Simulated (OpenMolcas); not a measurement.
# Mn²⁺ among point charges: CASSCF and CASPT2 levels and susceptibility

Aim: the splitting of the states of Mn²⁺ in the field of 6 point charges, its lowest levels with spin-orbit coupling and its magnetic susceptibility.

Method: state-averaged CASSCF and CASPT2, spin-orbit coupling by RASSI with atomic mean-field integrals. Code: OpenMolcas 26.06.

## 1. The system

| Property | Result |
| --- | --- |
| Species | Mn²⁺ (manganese, Z = 25, 23 electrons) |
| Basis | ANO-RCC-VDZP [5s4p2d1f], 34 functions |
| Scalar Hamiltonian | DKH2, point nucleus |
| Inactive shells | 1s 2s 2p 3s 3p |
| Active space | 5 electrons in 5 orbitals (3d) |
| Some configurations of this space | 3d⁵ |
| Orbitals | optimised for each spin and parity, averaged over all roots |

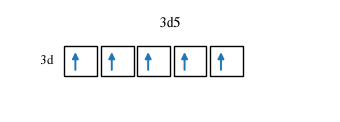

Outer shells as boxes.

The ion sits among 6 point charges of -1.1 e arranged as an octahedron (Oh), 1.75 Å from the ion.

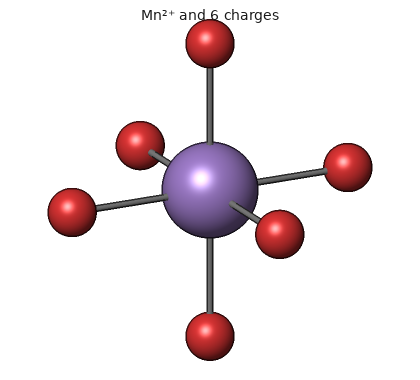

The ion and the point charges (red).

The work runs as a chain of OpenMolcas steps in one folder; each step below is one input file. Labels, J, g values, rates, χT and fits are worked out afterwards by a script from the matrices that RASSI stores. The input lists half of the charges; inversion (Group=XYZ) makes the rest.

## 2. Basis and integrals

a.inp reads:

```
&GATEWAY
Coord
1

Mn 0.0 0.0 0.0
Basis=ANO-RCC-VDZP
Group=XYZ
NoMove
AngMom=0.0 0.0 0.0
AMFI
XField
3 Angstrom 0
1.750000 0.000000 0.000000 -1.100000
0.000000 1.750000 0.000000 -1.100000
0.000000 0.000000 1.750000 -1.100000
&SEWARD
```

The run is started by

```sh
> OMP_NUM_THREADS=1 MOLCAS_MEM=1689 MOLCAS_PROJECT=a pymolcas a.inp > a.log
```

Standard output:

```text
Basis set label: MN.ANO-RCC...5S4P2D1F.

      Electronic valence basis set:
      ------------------
      Associated Effective Charge  25.000000 au
      Associated Actual Charge     25.000000 au
      Nuclear Model: Point charge

      Shell  nPrim  nBasis  Cartesian Spherical Contaminant
         s      21       5        X
         p      15       4        X
         d      10       2                 X
         f       6       1                 X
                  Relativistic Douglas-Kroll-Hess integrals:
                    - DKH order of Hamiltonian: 2
                    - DKH order of Properties : 0
                  Atomic mean-field integrals
```

## 3. Reference wave functions, sextets of even parity, 1 root

a.inp reads:

```
&RASSCF
FileOrb=start.orb
Symmetry=1
Spin=6
nActEl=5 0 0
Inactive=3 6
Ras2=5 0
CIRoot=1 1 1
SDav=1
CIMx=300
Iter=120 100
PrWF=0.3
OrbListing=Nothing
MaxOrb=0
>>> COPY $Project.JobIph JOB001
```

start.orb holds the contracted functions of the basis, ordered by shell, or the orbitals of the step before.

Standard output (excerpt; [...] marks lines left out):

```text
[...]
      Number of active orbitals                  5
[...]
      Spin quantum number                      2.5
[...]
      Active orbitals                            5   0
[...]
      Number of CSFs                             1
      Number of root(s) required                 1
[...]
      Convergence after 10 iterations
[...]
      Natural orbitals and occupation numbers for root  1
      sym 1:   1.000000   1.000000   1.000000   1.000000   1.000000
::    RASSCF root number  1 Total energy:  -1160.60544741
```

## 4. Reference wave functions, quartets of even parity, 24 roots

a.inp reads:

```
&RASSCF
FileOrb=start.orb
Symmetry=1
Spin=4
nActEl=5 0 0
Inactive=3 6
Ras2=5 0
CIRoot=24 24 1
SDav=24
CIMx=300
Iter=120 100
PrWF=0.3
OrbListing=Nothing
MaxOrb=0
>>> COPY $Project.JobIph JOB002
```

Standard output (excerpt; [...] marks lines left out):

```text
[...]
      Number of active orbitals                  5
[...]
      Spin quantum number                      1.5
[...]
      Active orbitals                            5   0
[...]
      Number of CSFs                            24
      Number of root(s) required                24
[...]
      Convergence after  8 iterations
[...]
      Natural orbitals and occupation numbers for root  1
      sym 1:   1.229584   1.017895   0.332196   1.648625   0.771699
      Natural orbitals and occupation numbers for root  2
      sym 1:   1.014232   1.243752   0.345135   1.638177   0.758704
      Natural orbitals and occupation numbers for root  3
      sym 1:   1.838304   1.037533   0.949891   1.015292   0.158980
::    RASSCF root number  1 Total energy:  -1160.47853679
::    RASSCF root number  2 Total energy:  -1160.47853679
::    RASSCF root number  3 Total energy:  -1160.47853679
[...]
::    RASSCF root number 21 Total energy:  -1160.35809156
::    RASSCF root number 22 Total energy:  -1160.35372694
::    RASSCF root number 23 Total energy:  -1160.35372694
::    RASSCF root number 24 Total energy:  -1160.35372694
```

## 5. Reference wave functions, doublets of even parity, 75 roots

a.inp reads:

```
&RASSCF
FileOrb=start.orb
Symmetry=1
Spin=2
nActEl=5 0 0
Inactive=3 6
Ras2=5 0
CIRoot=75 75 1
SDav=75
CIMx=300
Iter=120 100
PrWF=0.3
OrbListing=Nothing
MaxOrb=0
>>> COPY $Project.JobIph JOB003
```

Standard output (excerpt; [...] marks lines left out):

```text
[...]
      Number of active orbitals                  5
[...]
      Spin quantum number                      0.5
[...]
      Active orbitals                            5   0
[...]
      Number of CSFs                            75
      Number of root(s) required                75
[...]
      Convergence after  7 iterations
[...]
      Natural orbitals and occupation numbers for root  1
      sym 1:   1.839687   1.833354   0.167407   1.005093   0.154459
      Natural orbitals and occupation numbers for root  2
      sym 1:   1.832681   0.182902   1.825359   1.014078   0.144980
      Natural orbitals and occupation numbers for root  3
      sym 1:   1.812028   0.152027   1.831443   1.023675   0.180826
::    RASSCF root number  1 Total energy:  -1160.42649824
::    RASSCF root number  2 Total energy:  -1160.42649824
::    RASSCF root number  3 Total energy:  -1160.42649824
[...]
::    RASSCF root number 27 Total energy:  -1160.35790201
::    RASSCF root number 28 Total energy:  -1160.35790201
::    RASSCF root number 29 Total energy:  -1160.35380483
::    RASSCF root number 30 Total energy:  -1160.35380483
```

## 6. RASSI: spin-orbit coupling between the states

a.inp reads:

```
&RASSI
NrOfJobIphs=3 1 24 75
1
1 2 3 4 5 6 7 8 9 10 11 12 13 14 15 16 17 18 19 20 21 22 23 24
1 2 3 4 5 6 7 8 9 10 11 12 13 14 15 16 17 18 19 20 21 22 23 24 25 26 27
28 29 30 31 32 33 34 35 36 37 38 39 40 41 42 43 44 45 46 47 48 49 50 51
52 53 54 55 56 57 58 59 60 61 62 63 64 65 66 67 68 69 70 71 72 73 74 75
IphNames
JOB001
JOB002
JOB003
EJob
SpinOrbit
DIPRint=1.0
SOCoupling=1000.0
Subsets=2
Property=9
'ANGMOM' 1 'ANGMOM' 2 'ANGMOM' 3 'MLTPL  1' 1 'MLTPL  1' 2 'MLTPL  1' 3
'AMFI' 1 'AMFI' 2 'AMFI' 3
SOProperty=3
'ANGMOM' 1 'ANGMOM' 2 'ANGMOM' 3
```

Standard output:

```text
SPIN-FREE ENERGIES:
  (Shifted by EMIN (a.u.) =      -1160.6054474063)

 SF State       Relative EMIN(au)   Rel lowest level(eV)    D:o, cm**(-1)      L_eff

     1             0.0000000000        0.0000000000              0.0000         0.0
     2             0.1269106115        3.4534136685          27853.6597         3.4
     3             0.1269106115        3.4534136685          27853.6597         3.4
     4             0.1269106115        3.4534136685          27853.6597         3.4
     5             0.1394081366        3.7934886518          30596.5494         4.0
     6             0.1394081366        3.7934886518          30596.5494         4.0
     7             0.1394081366        3.7934886518          30596.5494         4.0
     8             0.1434373587        3.9031293696          31480.8614         4.0
     9             0.1434373587        3.9031293696          31480.8614         4.0
    10             0.1443388308        3.9276596754          31678.7117         4.0
    11             0.1718637122        4.6766498538          37719.7249         2.1
    12             0.1718637122        4.6766498538          37719.7249         2.1
    13             0.1718637122        4.6766498538          37719.7249         2.1
    26             0.1789491618        4.8694547614          39274.8013         5.1
    27             0.1789491618        4.8694547614          39274.8013         5.1
    28             0.1789491618        4.8694547614          39274.8013         5.1
    14             0.1799684096        4.8971899054          39498.5004         2.0
    15             0.1799684096        4.8971899054          39498.5004         2.0
    17             0.1815721935        4.9408310879          39850.4902         2.2
    18             0.1815721935        4.9408310879          39850.4902         2.2
    16             0.1815721935        4.9408310879          39850.4902         2.2
    29             0.1896982401        5.1619520821          41633.9513         5.4
    30             0.1926199995        5.2414572056          42275.2034         5.7
    31             0.1926199995        5.2414572056          42275.2034         5.7
    32             0.1926199995        5.2414572056          42275.2034         5.7
    33             0.1949533287        5.3049503262          42787.3099         5.6
    34             0.1949533287        5.3049503262          42787.3099         5.6
    35             0.1949533287        5.3049503262          42787.3099         5.6
    36             0.1991320367        5.4186587646          43704.4303         5.8
    37             0.1991320367        5.4186587646          43704.4303         5.8
    38             0.2048263136        5.5736079338          44954.1797         6.0
    39             0.2172509822        5.9117003892          47681.0792         4.2
    40             0.2172509822        5.9117003892          47681.0792         4.2
    41             0.2172509822        5.9117003892          47681.0792         4.2
    42             0.2208537941        6.0097378953          48471.8050         3.2
    43             0.2208537941        6.0097378953          48471.8050         3.2
    44             0.2295133992        6.2453777553          50372.3687         3.6
    45             0.2295133992        6.2453777553          50372.3687         3.6
    46             0.2295133992        6.2453777553          50372.3687         3.6
    19             0.2390838831        6.5058038883          52472.8471         3.0
Eigenvalues of complex Hamiltonian:
   -----------------------------------
  (Shifted by EMIN (a.u.) =      -1160.6054474063)

 SO State       Relative EMIN(au)   Rel lowest level(eV)    D:o, cm**(-1)     J-value

     1            -0.0000694284        0.0000000000              0.0000         2.0
     2            -0.0000694284        0.0000000000              0.0000         2.0
     3            -0.0000694264        0.0000000561              0.0005         2.0
     4            -0.0000694264        0.0000000561              0.0005         1.8
     5            -0.0000694264        0.0000000561              0.0005         2.1
     6            -0.0000694264        0.0000000561              0.0005         1.9
     7             0.1266552354        3.4483537744          27812.8489         3.2
     8             0.1266552354        3.4483537744          27812.8489         3.2
     9             0.1267086976        3.4498085566          27824.5825         3.2
    10             0.1267086976        3.4498085566          27824.5825         3.3
    11             0.1267086976        3.4498085566          27824.5825         3.2
    12             0.1267086976        3.4498085566          27824.5825         3.2
    13             0.1268861119        3.4546362454          27863.5204         2.5
    14             0.1268861119        3.4546362454          27863.5204         3.2
    15             0.1268861119        3.4546362454          27863.5204         3.3
    16             0.1268861119        3.4546362454          27863.5204         2.6
    17             0.1270345398        3.4586751740          27896.0966         2.7
    18             0.1270345398        3.4586751740          27896.0966         2.7
    19             0.1388655447        3.7806132161          30492.7020         2.3
    20             0.1388655447        3.7806132161          30492.7020         2.3
    21             0.1391555044        3.7885034214          30556.3408         3.2
    22             0.1391555044        3.7885034214          30556.3408         3.1
    23             0.1391555044        3.7885034214          30556.3408         3.0
    24             0.1391555044        3.7885034214          30556.3408         2.9
    25             0.1395911538        3.8003580465          30651.9548         4.1
    26             0.1395911538        3.8003580465          30651.9548         4.1
    27             0.1396053786        3.8007451221          30655.0768         4.6
    28             0.1396053786        3.8007451221          30655.0768         4.6
    29             0.1396053786        3.8007451221          30655.0768         3.4
    30             0.1396053786        3.8007451221          30655.0768         3.4
    31             0.1433472774        3.9025673772          31476.3286         3.5
    32             0.1433472774        3.9025673772          31476.3286         3.5
    33             0.1433658384        3.9030724465          31480.4023         3.5
    34             0.1433658384        3.9030724465          31480.4023         3.5
    35             0.1433658384        3.9030724465          31480.4023         3.5
    36             0.1433658384        3.9030724465          31480.4023         3.5
    37             0.1433890020        3.9037027597          31485.4861         3.4
    38             0.1433890020        3.9037027597          31485.4861         3.4
    39             0.1442626681        3.9274764255          31677.2337         3.4
    40             0.1442626681        3.9274764255          31677.2337         3.6
    41             0.1442626681        3.9274764255          31677.2337         3.6
Weights of the five most important spin-orbit-free states for each spin-orbit state.

 SO State  Total energy (au)           Spin-free states, spin, and weights
 -------------------------------------------------------------------------------------------------------
    1        -0.000069       1 2.5  0.9996   17 1.5  0.0001   18 1.5  0.0001   16 1.5  0.0001    3 1.5  0.0001
    2        -0.000069       1 2.5  0.9996   18 1.5  0.0001   17 1.5  0.0001   16 1.5  0.0001    2 1.5  0.0001
    3        -0.000069       1 2.5  0.9996   18 1.5  0.0001   16 1.5  0.0001    4 1.5  0.0001    2 1.5  0.0001
    4        -0.000069       1 2.5  0.9996   17 1.5  0.0001    3 1.5  0.0001    2 1.5  0.0001   18 1.5  0.0001
    5        -0.000069       1 2.5  0.9996   16 1.5  0.0001    4 1.5  0.0001   18 1.5  0.0001    2 1.5  0.0001
    6        -0.000069       1 2.5  0.9996   17 1.5  0.0001    3 1.5  0.0001    2 1.5  0.0001   16 1.5  0.0001
    7         0.126655       4 1.5  0.3322    2 1.5  0.3322    3 1.5  0.3322   27 0.5  0.0005   26 0.5  0.0005
    8         0.126655       3 1.5  0.3322    4 1.5  0.3322    2 1.5  0.3322   26 0.5  0.0005   28 0.5  0.0005
    9         0.126709       4 1.5  0.5475    3 1.5  0.2260    2 1.5  0.2242   12 1.5  0.0003   11 1.5  0.0003
   10         0.126709       2 1.5  0.4427    3 1.5  0.4379    4 1.5  0.1171   13 1.5  0.0003   28 0.5  0.0002
   11         0.126709       4 1.5  0.3569    3 1.5  0.3562    2 1.5  0.2847   11 1.5  0.0003   27 0.5  0.0003
   12         0.126709       2 1.5  0.3787    3 1.5  0.3102    4 1.5  0.3089   26 0.5  0.0003   12 1.5  0.0003
```

Time for these steps: 24 s (1 thread of Arm Neoverse V1, shared host).

Spin-free states, with their symmetry labels:

| state | degeneracy | E (cm-1) | free-ion L (%) |
| --- | --- | --- | --- |
| 6A1 | 1 | 0 | S (100) |
| 4T1 | 3 | 27854 | G (70) |
| 4T2 | 3 | 30597 | G (96) |
| 4E | 2 | 31481 | G (99) |
| 4A1 | 1 | 31679 | G (100) |
| 4T2 | 3 | 37720 | D (92) |
| 2T2 | 3 | 39275 | I (55) |
| 4E | 2 | 39499 | D (99) |
| 4T1 | 3 | 39850 | P (70) |
| 2A2 | 1 | 41634 | I (75) |
| 2T1 | 3 | 42275 | I (80) |
| 2T2 | 3 | 42787 | I (80) |
| 2E | 2 | 43704 | I (90) |
| 2A1 | 1 | 44954 | I (100) |
| 2T2 | 3 | 47681 | D (42) |
| 2E | 2 | 48472 | D (70) |
| 2T1 | 3 | 50372 | F (63) |
| 4T1 | 3 | 52473 | F (97) |
| 2T2 | 3 | 52812 | G (33) |
| 2A2 | 1 | 53916 | F (75) |
| 4A2 | 1 | 54288 | F (100) |
| 2T1 | 3 | 54330 | H (78) |
| 2E | 2 | 55229 | G (56) |
| 4T2 | 3 | 55246 | F (89) |

With spin-orbit coupling:

```tsv
E (cm-1)	Degeneracy	Label	2S+1	g
0.0	6		6	
27813	2	Γ7	4	2.37 2.37 2.37
27825	4	Γ8	4	
27864	4	Γ8	4	
27896	2	Γ6	4	2.90 2.90 2.90
30493	2	Γ7	4	1.75 1.75 1.75
30556	4	Γ8	4	
30652	2	Γ6	4	3.80 3.80 3.80
30655	4	Γ8	4	
31476	2	Γ7	4	2.10 2.10 2.10
31480	4	Γ8	4	
31485	2	Γ6	4	1.80 1.80 1.80
31677	4	Γ8	4	
37530	4	Γ8	4	
37580	2	Γ6	4	1.58 1.58 1.58
37767	4	Γ8	4	
37918	2	Γ7	4	3.87 3.87 3.87
38971	2	Γ7	2	2.95 2.95 2.95
39298	2	Γ7	4	1.98 1.98 1.98
39338	4	Γ8	4	
39447	4	Γ8	2	
39467	2	Γ6	4	1.60 1.60 1.60
39888	4	Γ8	4	
39953	2	Γ6	4	2.55 2.55 2.55
```

The table of states holds 24 of 43 computed; the rest, higher up, is left out. Principal g values are given for doublets only; a zero marks a field direction without first-order Zeeman splitting.

Powder χT (cm³ K/mol): 4.39 at 2 K, 4.39 at 5 K, 4.39 at 10 K, 4.39 at 20 K, 4.39 at 50 K, 4.39 at 100 K, 4.39 at 150 K, 4.39 at 200 K, 4.39 at 250 K, 4.39 at 300 K.

A ligand-field fit to the states below 45000 cm-1 gives 10Dq = 6006 cm-1, B = 1091 cm-1 and C = 4098 cm-1 (C/B = 3.76), with a deviation of 199 cm-1.

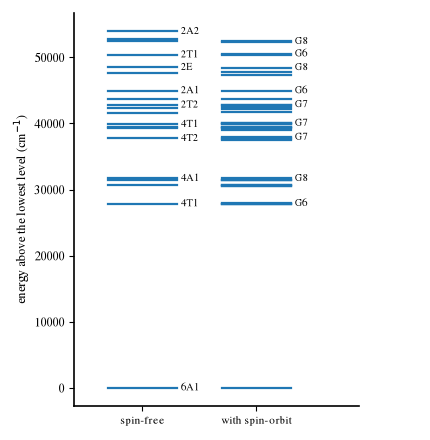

The states in the field without (left) and with (right) spin-orbit coupling.

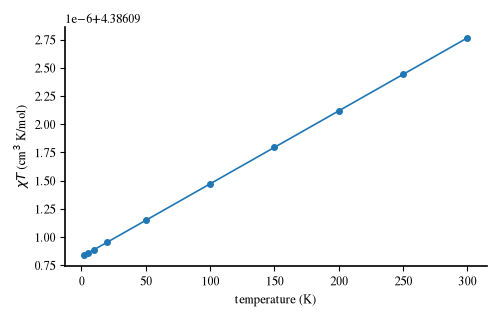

χT against temperature.

Orbitals of the lowest block (energies include the constant potential of the surroundings):

| shell | space | energy (hartree) | mean occupation | ⟨r²⟩ (bohr²) |
| --- | --- | --- | --- | --- |
| 1s | inactive | -241.1501 | 2.000 | 0.00495 |
| 2s | inactive | -28.1913 | 2.000 | 0.0910 |
| 2p | inactive | -23.5506 | 6.000 | 0.0745 |
| 3s | inactive | -2.5521 | 2.000 | 0.839 |
| 3p | inactive | -1.1670 | 6.000 | 0.971 |
| 3d | RAS2 |  | 5.000 | 1.66 |

(Continued in part 2 of 2.)
